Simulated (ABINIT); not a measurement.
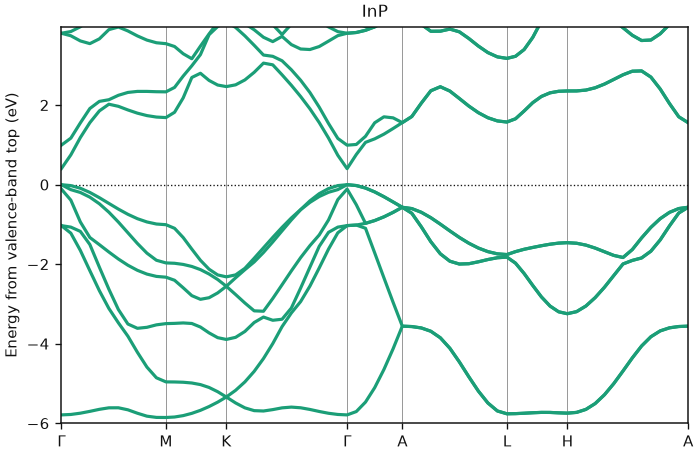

Band structure. Energies are counted from the top of the valence band. The path runs straight from each named point to the next.

System: wurtzite InP, space group P6_3mc, 4 atoms in the cell.

Space group P6_3mc (No. 186). a = 4.168 Å, b = 4.168 Å, c = 6.840 Å, α = 90.00°, β = 90.00°, γ = 120.00°
```
atom  site  symmetry       x       y       z
  In    2b       3m.  0.3333  0.6667  0.0002
   P    2b       3m.  0.3333  0.6667  0.3748
```

ABINIT 10.8.3 (patched build); LDA, JTH PAW LDA v2.0, no spin polarisation, no spin-orbit coupling, 7×7×4 k mesh, 544 eV cutoff, Fermi-Dirac smearing of 0.05 eV.

> Metal, semiconductor or insulator, and what is the gap?

A semiconductor. The gap along this path is 0.40 eV and direct: both edges lie at Γ.

> How much do the top valence band and the lowest conduction band disperse along the path?

The top valence band spans 2.3 eV and the lowest conduction band 2.7 eV.

> How many bands meet at the valence-band top?

Two bands meet at the valence-band top at Γ: it is doubly degenerate (spin aside). The next level lies only 0.11 eV lower.

Spin-orbit coupling is left out, which matters for In. LDA, GGA and most meta-GGA functionals understate gaps. The usual form of InP is zincblende.

Timing: the LDA-PZ band structure behind this (4 atoms in its input) took 2.6 min of wall time on one thread of Arm Neoverse V1. The command was `abinit run.abi > log 2>&1`. The host was shared, so the time is rough.
